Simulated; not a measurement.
# Band-structure calculation of Ca₃AsCl₃ (part 1 of 2)

System: Ca₃AsCl₃ (7 atoms in the cell).
Method: DFT, PBE with spin-orbit coupling, plane waves, PAW.

The structure derives from a Materials Project entry. The geometry comes from this level: r2SCAN. Figures and captions count atoms from 1; the log counts them from 0 in places.

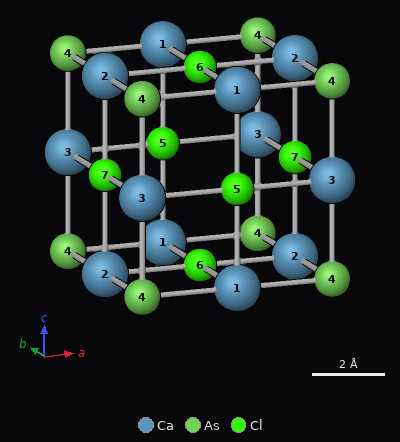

Fig. 1: The structure as given in the input (ball-and-stick view of the cell of the calculation, seen slightly off an axis; atoms are numbered from 1 in the order of the input). An atom can appear more than once, as a periodic image.

**Input file**
```yaml
crystal:
  lattice:
    - [5.7445602278, 0.0, 0.0]
    - [0.0, 5.7445602278, 0.0]
    - [0.0, 0.0, 5.7445602278]
  atoms:
    - { symbol: Ca, position: [0.5, 0.0, 0.0] }
    - { symbol: Ca, position: [0.0, 0.5, 0.0] }
    - { symbol: Ca, position: [0.0, 0.0, 0.5] }
    - { symbol: As, position: [0.0, 0.0, 0.0] }
    - { symbol: Cl, position: [0.5, 0.0, 0.5] }
    - { symbol: Cl, position: [0.5, 0.5, 0.0] }
    - { symbol: Cl, position: [0.0, 0.5, 0.5] }
kpoints:
  mp_grid: { grid: [4, 4, 4] }
  band_path:
    path: [[0.0, 0.0, 0.0], [0.0, 0.5, 0.0], [0.5, 0.5, 0.0], [0.5, 0.5, 0.5]]
    npoints: 1
hamiltonian:
  xc: pbe
scf:
  occupations: { method: fixed }
  n_extra_bands: 10
magnetization:
  noncollinear: true
  spin_orbit: true
output:
  forces: true
  stress: true
  eigenvalues: true
  write_density: true
  write_potential: true
  elf: true
  volumetric_format: npy
```

Hardware: 4 threads of Arm Neoverse V2, 24 GiB of memory available, shared host.

Command:
```bash
dft run input.yaml --threads 4 --pin off --max-ram 5529MiB --backend cpu --events-out ev --progress --plain --runs-dir out
```

**What the program printed**
```
scf.n_extra_bands = 10 over 66 filled bands (N_el = 66.0): the run solves 76 bands
Engine: dft, aarch64-unknown-linux-gnu
Pseudopotentials: kind: paw_fr
Pseudopotential: Ca, paw_fr, valence charge 10, recommended cutoff 420 eV (normal), Ca.paw#standard-fr
Pseudopotential: As, paw_fr, valence charge 15, recommended cutoff 420 eV (normal), As.paw#standard-fr
Pseudopotential: Cl, paw_fr, valence charge 7, recommended cutoff 420 eV (normal), Cl.paw#standard-fr
Functional definition: PBE
  parameter kappa = 0.804
  parameter beta = 0.06672455060314922
  exchange = pbe_x(kappa = kappa, mu = beta*pi^2/3)
  correlation = pbe_c(beta = beta)
non-collinear run that drives no moment, with spin-orbit: no starting moment large enough to seed its density (crystal.atoms[].spin), no starting occupations that ask for one, no magnetisation constraint and no magnetic field, so the semilocal B_xc is pinned to zero
Crystal: 7 atoms, lattice volume = 189.570 Å³
Basis set: ecut = 420 eV, 3743 PW (Γ), exchange–correlation on 80×80×80 points (8 copies of the dense FFT grid, shifted against one another)
Bands: 76, of which v1, the nominal top of the filled ones, is band 66 counted from 1 (65 counted from 0)
Symmetry: 48 space group operations + 48 with time reversal
Magnetic group: BNS 221.93 (UNI 1595), of the structure as read, at distance tolerance 5.7e-5 Å
k-points: 10 of 64
Projection manifold: j_resolved (fully-relativistic pseudo-atomic orbitals)
Non-local potential: Ca, projectors of the file, l = 0: 3, l = 1: 4, l = 2: 4
Non-local potential: As, projectors of the file, l = 0: 2, l = 1: 4, l = 2: 6, l = 3: 2
Non-local potential: Cl, projectors of the file, l = 0: 2, l = 1: 4, l = 2: 4
PAW form: soft (Blöchl's): semilocal exchange-correlation on the pseudo side does not see the compensation charge
PAW one-centre angular grid: Ca, 110 points (default); XC on 64 Gauss nodes
PAW one-centre angular grid: As, 590 points (default); XC on 64 Gauss nodes
PAW one-centre angular grid: Cl, 110 points (default); XC on 64 Gauss nodes
Initial density: superposition of atomic densities (chi_scale 0.1, normalization cell, long waves kept (reshape's long-wave potential 0.05 eV rms))
Initial wavefunctions: pseudopotential atomic-orbital guess
Functional: x = pbe(κ = 0.804, μ = 0.2195149727645171), c = pbe(β = 0.06672455060314922)
SCF iter   1: F=—  HF=-13568.154481 eV  |F-HF|=—  |Δ(HF+E_count)|=         —  Δρ=7.30e-2  dr2=2.65e1  dr2_m=0.00e0 (ungated)  ethr=3.10e-3  |M|=0.00e0 ∫|m|=0.00e0 μB  |m|>n=0.0e0 m-floor=0.0e0 τ_xc=0.0e0  β_m=0.30  ⟨swp⟩=9.3  Hψ=1666  notcnv=0  defer=76
preconditioner: auto → Resta (q_TF=auto, 2.288 Å⁻¹)  ε∞=5.5  [insulator: Δε(μ)=0.253 eV  Ē_g=7.222 eV  n_scr=32 (ndim 8)  ℏωp=15.3 eV  f_vac=0.032  ε∞_Penn≈5.5]
spin=Noncollinear: Resta preconditioning applied to the charge; magnetization (m_x, m_y, m_z) channels mix plain (no charge-response kernel on spin).
SCF iter   2: F=—  HF=-13563.135495 eV  |F-HF|=—  |Δ(HF+E_count)|=    5.02e0  Δρ=3.80e-2  dr2=9.13e0  dr2_m=0.00e0 (ungated)  ethr=3.10e-3  |M|=0.00e0 ∫|m|=0.00e0 μB  |m|>n=0.0e0 m-floor=0.0e0 τ_xc=0.0e0  β_m=0.47  ⟨swp⟩=5.0  Hψ=1085  notcnv=0  defer=62
SCF iter   3: F=—  HF=-13560.250365 eV  |F-HF|=—  |Δ(HF+E_count)|=    2.89e0  Δρ=1.39e-2  dr2=1.62e0  dr2_m=0.00e0 (ungated)  ethr=3.10e-3  |M|=0.00e0 ∫|m|=0.00e0 μB  |m|>n=0.0e0 m-floor=0.0e0 τ_xc=0.0e0  β_m=0.72  ⟨swp⟩=5.5  Hψ=1045  notcnv=0  defer=54
SCF iter   4: F=—  HF=-13559.597462 eV  |F-HF|=—  |Δ(HF+E_count)|=   6.53e-1  Δρ=7.17e-3  dr2=1.40e-1  dr2_m=0.00e0 (ungated)  ethr=2.45e-3  |M|=0.00e0 ∫|m|=0.00e0 μB  |m|>n=0.0e0 m-floor=0.0e0 τ_xc=0.0e0  β_m=0.86  ⟨swp⟩=7.3  Hψ=1015  notcnv=0  defer=60
SCF iter   5: F=—  HF=-13559.581147 eV  |F-HF|=—  |Δ(HF+E_count)|=   1.63e-2  Δρ=1.59e-3  dr2=1.13e-2  dr2_m=0.00e0 (ungated)  ethr=2.12e-4  |M|=0.00e0 ∫|m|=0.00e0 μB  |m|>n=0.0e0 m-floor=0.0e0 τ_xc=0.0e0  β_m=0.85  ⟨swp⟩=4.3  Hψ=803  notcnv=0  defer=64
SCF iter   6: F=—  HF=-13559.581833 eV  |F-HF|=—  |Δ(HF+E_count)|=   6.86e-4  Δρ=7.40e-4  dr2=3.01e-3  dr2_m=0.00e0 (ungated)  ethr=1.72e-5  |M|=0.00e0 ∫|m|=0.00e0 μB  |m|>n=0.0e0 m-floor=0.0e0 τ_xc=0.0e0  β_m=0.80  ⟨swp⟩=4.8  Hψ=836  notcnv=0  defer=68
SCF iter   7: F=—  HF=-13559.582537 eV  |F-HF|=—  |Δ(HF+E_count)|=   7.04e-4  Δρ=2.83e-4  dr2=3.16e-4  dr2_m=0.00e0 (ungated)  ethr=4.57e-6  |M|=0.00e0 ∫|m|=0.00e0 μB  |m|>n=0.0e0 m-floor=0.0e0 τ_xc=0.0e0  β_m=0.90  ⟨swp⟩=4.8  Hψ=733  notcnv=0  defer=70
SCF iter   8: F=—  HF=-13559.583082 eV  |F-HF|=—  |Δ(HF+E_count)|=   5.45e-4  Δρ=1.02e-4  dr2=4.59e-5  dr2_m=0.00e0 (ungated)  ethr=4.78e-7  |M|=0.00e0 ∫|m|=0.00e0 μB  |m|>n=0.0e0 m-floor=0.0e0 τ_xc=0.0e0  β_m=0.95  ⟨swp⟩=4.7  Hψ=563  notcnv=0  defer=66
SCF iter   9: F=—  HF=-13559.583002 eV  |F-HF|=—  |Δ(HF+E_count)|=   8.01e-5  Δρ=2.18e-5  dr2=1.54e-6  dr2_m=0.00e0 (ungated)  ethr=6.95e-8  |M|=0.00e0 ∫|m|=0.00e0 μB  |m|>n=0.0e0 m-floor=0.0e0 τ_xc=0.0e0  β_m=0.97  ⟨swp⟩=3.0  Hψ=542  notcnv=0  defer=66
SCF iter  10: F=-13559.583005 eV  HF=-13559.583005 eV  |F-HF|=8.10e-8  |Δ(HF+E_count)|=   3.23e-6  Δρ=4.52e-6  dr2=6.83e-8  dr2_m=0.00e0 (ungated)  ethr=1.52e-10  |M|=0.00e0 ∫|m|=0.00e0 μB  |m|>n=0.0e0 m-floor=0.0e0 τ_xc=0.0e0  ⟨swp⟩=29.4  Hψ=4073  notcnv=0
SCF 1 converged in 10 iterations: F = -13559.583005 eV  dr2 = 6.83e-8
  greatest PAW one-centre occupation: 0.999 electrons in one spin orbital (limit 2), on the As atom at site 3 (counted from 0), in its partial waves of l = 2
```

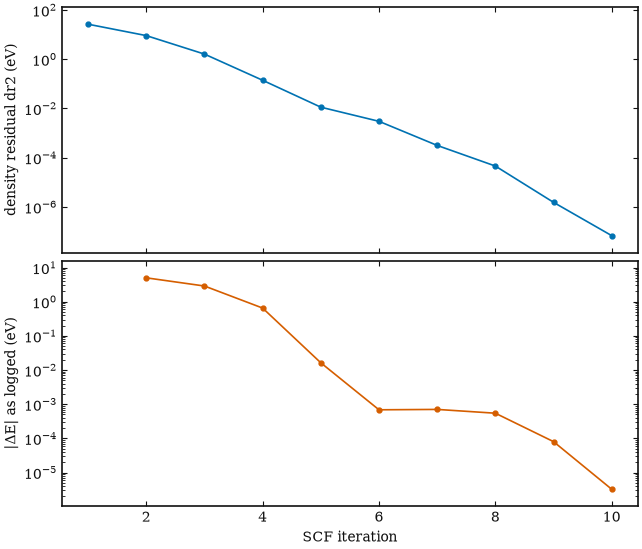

Fig. 2: Convergence of the self-consistent field: density residual dr2 and size of the energy change against the SCF iteration. The residual falls at every step.

```
NSCF: frozen V_eff on 4 k-points
SCF converged after 10 iterations
Magnetization: |M| = 0.0000 μB,  M = (+0.0000, +0.0000, +0.0000) μB
Absolute magnetization: 0.0000 μB (∫|m|)
  site 0: m = (+0.0000, +0.0000, +0.0000) μB, |m| = 0.0000 μB  (R = 1.18 Å)
  site 1: m = (+0.0000, +0.0000, +0.0000) μB, |m| = 0.0000 μB  (R = 1.18 Å)
  site 2: m = (+0.0000, +0.0000, +0.0000) μB, |m| = 0.0000 μB  (R = 1.18 Å)
  site 3: m = (+0.0000, +0.0000, +0.0000) μB, |m| = 0.0000 μB  (R = 1.18 Å)
  site 4: m = (+0.0000, +0.0000, +0.0000) μB, |m| = 0.0000 μB  (R = 1.18 Å)
  site 5: m = (+0.0000, +0.0000, +0.0000) μB, |m| = 0.0000 μB  (R = 1.18 Å)
  site 6: m = (+0.0000, +0.0000, +0.0000) μB, |m| = 0.0000 μB  (R = 1.18 Å)
Free energy (F): -13559.583005 eV
Harris-Foulkes:  -13559.583005 eV  (|F-HF|=8.10e-8)
Internal energy: -13559.583005 eV  (E = F + TS)
E sigma→0 (E₀):  -13559.583005 eV
Fermi energy:    5.651385 eV
--- Per-component energies (eV) ---
  E_band       = -785.865270
  E_kinetic    = 1423.941638
  E_local      = -5602.097641  (includes V_loc(G=0)·N_el)
  E_nonlocal   = -394.531105
  E_hartree    = 2351.618321
  E_xc         = -815.811503
  E_vxc        = -963.472450  (∫ρ·V_xc dr)
  E_paw        = -6389.021523  (= ΣΔE_a)
  E_vpaw       = 47.056733  (= ΣTr[D̂ρ^β])
  E_aug_tail   = 0.000256  (compensation charges beyond the density's cutoff)
  E_ewald      = -4133.681448
  E_smearing   = -0.000000  (= −TS)
  E_closure    = 0.000000  (closes the sum)
  Σ components = -13559.583005   (vs F -13559.583005, Δ=0.00e0)
--- Forces (eV/Å), atoms counted from 1 ---
  atom   1  Ca     0.00000000    -0.00000000     0.00000000
  atom   2  Ca     0.00000000    -0.00000000     0.00000000
  atom   3  Ca     0.00000000    -0.00000000    -0.00000000
  atom   4  As    -0.00000000     0.00000000     0.00000000
  atom   5  Cl    -0.00000000    -0.00000000     0.00000000
  atom   6  Cl    -0.00000000    -0.00000000    -0.00000000
  atom   7  Cl     0.00000000     0.00000000     0.00000000
  max |Σ_I F_I| component: 3.96e-29 eV/Å
--- Stress (GPa, compression-positive) ---
        0.691895      -0.000000       0.000000
        0.000000       0.691895       0.000000
        0.000000       0.000000       0.691895
  P = ⅓ Tr σ = 0.6919 GPa (6.919 kbar)
--- Band table (eV; the first three rows and the last of 10) ---
  k-point 0: bands = ["-35.0191", "-35.0191", "-35.0096", "-35.0096", "-35.0096", "-35.0096", "-28.0856", "-28.0856", "-28.0856", "-28.0856", "-27.3609", "-27.3609", "-27.3609", "-27.3609", "-27.3542", "-27.3542", "-16.3214", "-16.3214", "-16.3214", "-16.3214", "-16.2841", "-16.2841", "-15.9762", "-15.9762", "-15.9762", "-15.9762", "-15.9632", "-15.9632", "-15.8937", "-15.8937", "-15.8399", "-15.8399", "-15.8399", "-15.8399", "-10.1506", "-10.1506", "-9.9474", "-9.9474", "-9.9474", "-9.9474", "-3.4719", "-3.4719", "1.1283", "1.1283", "1.1283", "1.1283", "1.1402", "1.1402", "1.6529", "1.6529", "1.6529", "1.6529", "1.7135", "1.7135", "2.3201", "2.3201", "2.4006", "2.4006", "2.4006", "2.4006", "5.4332", "5.4332", "5.6514", "5.6514", "5.6514", "5.6514", "7.3856", "7.3856", "7.3856", "7.3856", "7.3867", "7.3867", "8.2388", "8.2388", "9.3618", "9.3618"]
  k-point 1: bands = ["-35.0178", "-35.0178", "-35.0107", "-35.0107", "-35.0096", "-35.0096", "-28.0858", "-28.0858", "-28.0856", "-28.0856", "-27.3612", "-27.3612", "-27.3609", "-27.3609", "-27.3542", "-27.3542", "-16.3238", "-16.3238", "-16.3174", "-16.3174", "-16.2908", "-16.2908", "-15.9787", "-15.9787", "-15.9762", "-15.9762", "-15.9665", "-15.9665", "-15.8888", "-15.8888", "-15.8501", "-15.8501", "-15.8422", "-15.8422", "-10.0992", "-10.0992", "-9.9600", "-9.9600", "-9.9100", "-9.9100", "-3.4059", "-3.4059", "1.0846", "1.0846", "1.1940", "1.1940", "1.2099", "1.2099", "1.4395", "1.4395", "1.5897", "1.5897", "1.6335", "1.6335", "2.1936", "2.1936", "2.2845", "2.2845", "2.3323", "2.3323", "4.7623", "4.7623", "5.2614", "5.2614", "5.3776", "5.3776", "7.4987", "7.4987", "8.0898", "8.0898", "8.0981", "8.0981", "8.7554", "8.7554", "9.1495", "9.1495"]
```

Cost: the run behind this (7 atoms in its input) took 20 s of wall time on 4 threads of Arm Neoverse V2. The machine was shared, so the time is rough. The program was a development build.
